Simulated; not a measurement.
# C₃H₈OSi: one molecule under many settings, part 2 of 2

Gaussian basis; the settings change from run to run. The steps go on from the part before.

### Step 7. BLYP/x2c-TZVPPall

This run has charge +1, multiplicity 2, D3(BJ) dispersion.

Input file in.yaml:

```yaml
crystal:
  periodic: [false, false, false]
  atoms:
    - {symbol: C, position_ang: [-0.915006, 0.333414, 0.568606]}
    - {symbol: C, position_ang: [-0.001635, -0.713472, 1.201553]}
    - {symbol: O, position_ang: [0.706197, -1.390499, 0.170424]}
    - {symbol: Si, position_ang: [0.884924, -0.445405, -1.181654]}
    - {symbol: C, position_ang: [-0.132970, 1.010196, -0.567980]}
    - {symbol: H, position_ang: [-1.269293, 1.045923, 1.318683]}
    - {symbol: H, position_ang: [-1.794628, -0.170720, 0.156100]}
    - {symbol: H, position_ang: [0.716458, -0.237172, 1.882308]}
    - {symbol: H, position_ang: [-0.566676, -1.453431, 1.773786]}
    - {symbol: H, position_ang: [2.315908, -0.132966, -1.442391]}
    - {symbol: H, position_ang: [0.334261, -1.141021, -2.375591]}
    - {symbol: H, position_ang: [0.528810, 1.790009, -0.178938]}
    - {symbol: H, position_ang: [-0.785849, 1.470646, -1.310106]}
basis:
  gaussian: {orbitals: x2c-TZVPPall}
total_charge: 1
magnetization: {spin_polarized: true, initial_magnetization: 1}
hamiltonian: {xc: {name: BLYP}, dispersion: d3bj}
```

The run is started by

```bash
> dft run in.yaml --threads 4 --pin off --events-out ev --progress --plain --max-ram 10444MiB
```

The program printed:

```text
Functional definition: BLYP
  name "BLYP"
  cite "Becke, Phys. Rev. A 38, 3098 (1988) doi:10.1103/PhysRevA.38.3098"
  cite "Lee, Yang & Parr, Phys. Rev. B 37, 785 (1988) doi:10.1103/PhysRevB.37.785"
  parameter beta = 0.0042
  parameter a = 0.04918
  parameter b = 0.132
  parameter c = 0.2533
  parameter d = 0.349
  exchange = b88_x(beta = beta)
  correlation = lyp_c(a = a, b = b, c = c, d = d)
1465 factors; their error is unknown
mean field evaluation 1: about -13144.5897 eV, gradient 8.4e1 eV
mean field evaluation 2: about -12827.1677 eV, gradient 2.3e2 eV
mean field evaluation 4: about -13167.9726 eV, gradient 4.4e1 eV
mean field evaluation 8: about -13176.4690 eV, gradient 8.5e0 eV
mean field evaluation 16: about -13176.8969 eV, gradient 4.6e-1 eV
mean field evaluation 32: about -13176.8975 eV, gradient 4.2e-4 eV
mean field -13176.89747214 eV, -484.2420504794 hartree, gradient 1.7e-5 eV, S^2 0.752919; 6 other end points of the search recorded, 0 dependent functions left out
reference -13176.89783466 eV, -484.2420638018 hartree; 24, 23 occupied and 254, 255 virtual orbitals, 1465 factors
Total energy: -13177.51953065 eV, -484.2649107080 hartree
Relativity: scalar
```

Wall time 11 s (4 threads of Arm Neoverse V1, shared host); peak memory 0.63 GiB.

⟨S²⟩ 0.753.

### Step 8. RPA/x2c-TZVPPall

This run has high accuracy, the search for lower states set to off.

in.yaml: that of step 7 with these lines changed.

```diff
@@ -18,4 +18,5 @@
   gaussian: {orbitals: x2c-TZVPPall}
-total_charge: 1
-magnetization: {spin_polarized: true, initial_magnetization: 1}
-hamiltonian: {xc: {name: BLYP}, dispersion: d3bj}
+hamiltonian: {xc: {name: r2SCAN}}
+correlation: {method: rpa}
+accuracy: high
+scf: {lower_state_search: off}
```

Launched as before.

The program printed:

```text
Functional definition: r2SCAN
  name "r2SCAN"
  cite "Furness, Kaplan, Ning, Perdew & Sun, J. Phys. Chem. Lett. 11, 8208 (2020) doi:10.1021/acs.jpclett.0c02405"
  cite "Furness, Kaplan, Ning, Perdew & Sun, J. Phys. Chem. Lett. 11, 9248 (2020) doi:10.1021/acs.jpclett.0c03077"
  parent r2scan
  parameter k0 = 0.174
  parameter k1 = 0.065
  parameter a1 = 4.9479
  exchange = r2scan_x(k0 = k0, k1 = k1, a1 = a1)
  correlation = r2scan_c
these checks for a lower state are left out or cut short: stability, starts, cluster_reference, orbital_swaps, neighbouring_geometries, increment
5004 factors; integrals over basis functions are off by at most 5.5e-9 eV
mean field evaluation 1: about -13172.5962 eV, gradient 7.5e1 eV
mean field evaluation 2: about -13172.5899 eV, gradient 7.5e1 eV
mean field evaluation 4: about -13184.3218 eV, gradient 1.7e1 eV
mean field evaluation 8: about -13184.8967 eV, gradient 3.4e-1 eV
mean field evaluation 16: about -13184.8961 eV, gradient 3.7e-4 eV
mean field -13184.89607161 eV, -484.5359935881 hartree, gradient 3.4e-8 eV, S^2 0.000000; 0 other end points of the search recorded, 0 dependent functions left out
9 core orbitals not correlated: weight in the atoms' cores, before any rotation towards them, 1.000 or more for the frozen orbitals, at most 0.000 for the correlated occupied ones
reference -13138.86168319 eV, -482.8442610170 hartree; 15, 15 occupied and 254, 254 virtual orbitals, 5004 factors
Total energy: -13176.65257612 eV, -484.2330507165 hartree
Relativity: scalar
Checks for a lower state left out: stability, starts, cluster_reference, orbital_swaps, neighbouring_geometries, increment
```

It took 44 s on 4 threads of Arm Neoverse V1, shared host; peak memory 3.1 GiB.

### Step 9. PBE/cc-pVTZ

This run has a point charge of -1.00 e beside it, D3(BJ) dispersion, high accuracy.

in.yaml: that of step 8 with these lines changed.

```diff
@@ -17,6 +17,5 @@
 basis:
-  gaussian: {orbitals: x2c-TZVPPall}
-hamiltonian: {xc: {name: r2SCAN}}
-correlation: {method: rpa}
+  gaussian: {orbitals: cc-pVTZ, point_charges: [{charge: -1.00, position_ang: [4.827, 0.122, 0.228]}]}
+hamiltonian: {xc: {name: PBE}, dispersion: d3bj}
 accuracy: high
-scf: {lower_state_search: off}
+output: {forces: true}
```

The command is unchanged.

The program printed:

```text
Functional definition: PBE
  name "PBE"
  cite "Perdew, Burke & Ernzerhof, Phys. Rev. Lett. 77, 3865 (1996) doi:10.1103/PhysRevLett.77.3865"
  parent pbe
  parameter kappa = 0.804
  parameter beta = 0.06672455060314922
  exchange = pbe_x(kappa = kappa, mu = beta*pi^2/3)
  correlation = pbe_c(beta = beta)
4845 factors; integrals over basis functions are off by at most 4.0e-9 eV
mean field evaluation 1: about -13144.3548 eV, gradient 8.0e1 eV
mean field evaluation 2: about -13105.5437 eV, gradient 1.5e2 eV
mean field evaluation 4: about -13157.8823 eV, gradient 1.7e1 eV
mean field evaluation 8: about -13158.3736 eV, gradient 6.9e-1 eV
mean field evaluation 16: about -13158.3746 eV, gradient 9.0e-5 eV
mean field -13158.37464339 eV, -483.5613490779 hartree, gradient 3.6e-8 eV, S^2 0.000000; 0 other end points of the search recorded, 0 dependent functions left out
the calculation of the forces begins
reference -13158.37464767 eV, -483.5613492350 hartree; 24, 24 occupied and 242, 242 virtual orbitals, 4845 factors
Total energy: -13158.66643309 eV, -483.5720721516 hartree
Atom 0 at    -0.915006     0.333414     0.568606 Å, force    -0.086586     0.110351     0.005345 eV/Å
Atom 1 at    -0.001635    -0.713472     1.201553 Å, force     0.117090     0.038762     0.057556 eV/Å
Atom 2 at     0.706197    -1.390499     0.170424 Å, force    -0.202743    -0.735332     0.406740 eV/Å
Atom 3 at     0.884924    -0.445405    -1.181654 Å, force     1.062963     0.371514    -0.458712 eV/Å
Atom 4 at    -0.132970     1.010196    -0.567980 Å, force    -0.215197     0.158713     0.022756 eV/Å
Atom 5 at    -1.269293     1.045923     1.318683 Å, force    -0.093422     0.171004     0.197422 eV/Å
Atom 6 at    -1.794628    -0.170720     0.156100 Å, force    -0.214562    -0.115789    -0.096349 eV/Å
Atom 7 at     0.716458    -0.237172     1.882308 Å, force     0.159926     0.104556     0.122707 eV/Å
Atom 8 at    -0.566676    -1.453431     1.773786 Å, force    -0.180465    -0.190498     0.169126 eV/Å
Atom 9 at     2.315908    -0.132966    -1.442391 Å, force     0.072838     0.031197    -0.043533 eV/Å
Atom 10 at     0.334261    -1.141021    -2.375591 Å, force    -0.317801    -0.164597    -0.247179 eV/Å
Atom 11 at     0.528810     1.790009    -0.178938 Å, force     0.171362     0.069718     0.048258 eV/Å
Atom 12 at    -0.785849     1.470646    -1.310106 Å, force    -0.172144     0.107775    -0.147527 eV/Å
Dipole moment:     0.183916     0.323666     0.121413 e Å
```

Run time: 22 s. Hardware: 4 threads of Arm Neoverse V1, shared host; peak memory 2.1 GiB.

Largest force 1.216 eV/Å, dipole 1.88 D.

### Step 10. B3LYP5/def2-TZVPP

Set apart from the defaults: density fitting with def2-universal-jkfit.

in.yaml: that of step 9 with these lines changed.

```diff
@@ -17,5 +17,4 @@
 basis:
-  gaussian: {orbitals: cc-pVTZ, point_charges: [{charge: -1.00, position_ang: [4.827, 0.122, 0.228]}]}
-hamiltonian: {xc: {name: PBE}, dispersion: d3bj}
-accuracy: high
+  gaussian: {orbitals: def2-TZVPP, fitting: {mean_field: def2-universal-jkfit}}
+hamiltonian: {xc: {name: B3LYP5}}
 output: {forces: true}
```

Same command.

The program printed:

```text
Functional definition: B3LYP5
  name "B3LYP5"
  cite "Stephens, Devlin, Chabalowski & Frisch, J. Phys. Chem. 98, 11623 (1994) doi:10.1021/j100096a001"
  cite "Becke, Phys. Rev. A 38, 3098 (1988) doi:10.1103/PhysRevA.38.3098"
  cite "Lee, Yang & Parr, Phys. Rev. B 37, 785 (1988) doi:10.1103/PhysRevB.37.785"
  cite "Vosko, Wilk & Nusair, Can. J. Phys. 58, 1200 (1980) doi:10.1139/p80-159"
  parameter a0 = 0.2
  parameter ax = 0.72
  parameter ac = 0.81
  exchange = (1 - a0 - ax)*slater_x + ax*b88_x + a0*exact_x
  correlation = (1 - ac)*vwn5_c + ac*lyp_c
574 factors; integrals over basis functions are off by at most 1.1e0 eV
mean field evaluation 1: about -13153.8822 eV, gradient 7.3e1 eV
mean field evaluation 2: about -13137.3091 eV, gradient 1.1e2 eV
mean field evaluation 4: about -13165.2454 eV, gradient 8.6e0 eV
mean field evaluation 8: about -13165.3757 eV, gradient 2.5e-1 eV
mean field evaluation 16: about -13165.3759 eV, gradient 4.7e-5 eV
mean field -13165.37587350 eV, -483.8186395387 hartree, gradient 4.7e-5 eV, S^2 0.000000; 0 other end points of the search recorded, 0 dependent functions left out
the calculation of the forces begins
reference -13165.37616427 eV, -483.8186502243 hartree; 24, 24 occupied and 254, 254 virtual orbitals, 574 factors
Total energy: -13165.37616427 eV, -483.8186502243 hartree
Atom 0 at    -0.915006     0.333414     0.568606 Å, force    -0.302343     0.083263     0.115045 eV/Å
Atom 1 at    -0.001635    -0.713472     1.201553 Å, force    -0.086312    -0.037797     0.468879 eV/Å
Atom 2 at     0.706197    -1.390499     0.170424 Å, force     0.159713    -0.210157    -0.146127 eV/Å
Atom 3 at     0.884924    -0.445405    -1.181654 Å, force     0.198104    -0.064709    -0.326647 eV/Å
Atom 4 at    -0.132970     1.010196    -0.567980 Å, force     0.055480     0.216102    -0.166869 eV/Å
Atom 5 at    -1.269293     1.045923     1.318683 Å, force     0.003782    -0.033102    -0.026044 eV/Å
Atom 6 at    -1.794628    -0.170720     0.156100 Å, force     0.021216     0.034071     0.031178 eV/Å
Atom 7 at     0.716458    -0.237172     1.882308 Å, force    -0.033846    -0.030035    -0.012705 eV/Å
Atom 8 at    -0.566676    -1.453431     1.773786 Å, force     0.036031     0.035368    -0.009708 eV/Å
Atom 9 at     2.315908    -0.132966    -1.442391 Å, force    -0.073146    -0.016511     0.003171 eV/Å
Atom 10 at     0.334261    -1.141021    -2.375591 Å, force     0.035305     0.038061     0.053404 eV/Å
Atom 11 at     0.528810     1.790009    -0.178938 Å, force    -0.044838    -0.013424    -0.019748 eV/Å
Atom 12 at    -0.785849     1.470646    -1.310106 Å, force     0.030852    -0.001131     0.036171 eV/Å
Dipole moment:    -0.202990     0.319950     0.093062 e Å
```

Wall time 3.2 s (4 threads of Arm Neoverse V1, shared host).

Largest force 0.478 eV/Å, dipole 1.87 D.

### Step 11. The runs in one table

```
              level  charge  multiplicity               geometry  functions  energy (eV)   time
r2SCANh/aug-pcseg-2       0             1                relaxed        418   -13165.553   20 s
       wPBEh/6-31G*       0             1                relaxed         95   -13157.883  1.3 s
     PBE0/6-31++G**       0             1                relaxed        147   -13157.738  2.7 s
 SPW92/ANO-RCC-VTZP       0             1                relaxed        266   -13111.788  5.5 s
   SPW92/def2-TZVPD       0             1                relaxed        266   -13092.622  2.3 s
  BLYP/x2c-TZVPPall       1             2                relaxed        278   -13177.520   11 s
   RPA/x2c-TZVPPall       0             1                relaxed        278   -13176.653   44 s
        PBE/cc-pVTZ       0             1  relaxed, point charge        266   -13158.666   22 s
  B3LYP5/def2-TZVPP       0             1                relaxed        278   -13165.376  3.2 s
```

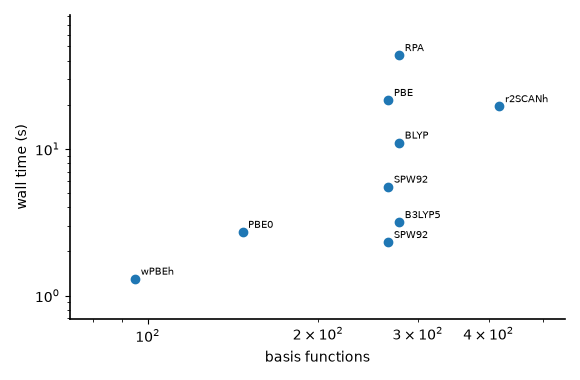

Wall time against the number of basis functions (shared host).

### Step 12. Outcome

The summary covers parts 1 to 2.

| quantity | value |
| --- | --- |
| runs | 9 |
| quickest | wPBEh/6-31G*, 1.3 s |
| slowest | RPA/x2c-TZVPPall, 44 s |
| spread of total energies, same state and geometry | 84.0 eV |
| dipole, same state and geometry | 1.87 to 2.06 D |

In words: RPA/x2c-TZVPPall took 33 times as long as wPBEh/6-31G*. The jobs differ in tasks and options as well as level. The totals spread over 84 eV; they can't be compared across methods or bases. Some of these runs are scalar-relativistic and others not, which shifts the totals of all-electron atoms past neon by several eV an atom and more; core potentials, where a basis has them, take the core out of the total altogether. At the PBE0-D4/def2-TZVP geometry and in the same state, the sound runs without point charges leave forces up to 0.63 eV/Å (SPW92/def2-TZVPD). At that geometry and state the dipole changes by 10 % between the lowest and highest value.
